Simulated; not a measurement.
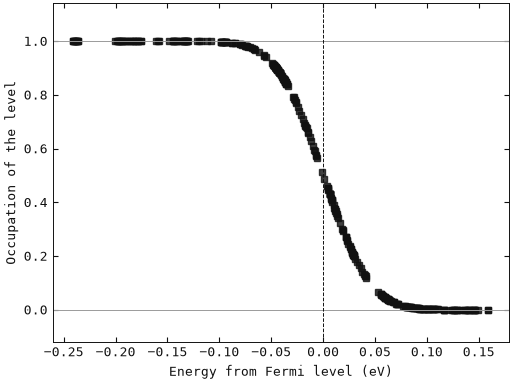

Occupations of the one-electron levels of the k mesh against their energy, from a run on CoCl$_{2}$, space group R-3m (No. 166), 3 atoms in the cell, with the program.

Q: Which smearing scheme was used (Fermi-Dirac, Gaussian, Methfessel-Paxton or cold), and about what width?

A: Gaussian smearing with a width of 0.05 eV. The occupations stay between 0 and 1 and die off fast, as an error function; the slope at the Fermi level is 1/(√π × width).

Time and hardware: the run behind this (3 atoms in its input) needed 19 s of wall time on 4 threads of Arm Neoverse V2, with a peak memory of 0.53 GiB. The host was shared with other jobs. The program was a development build.
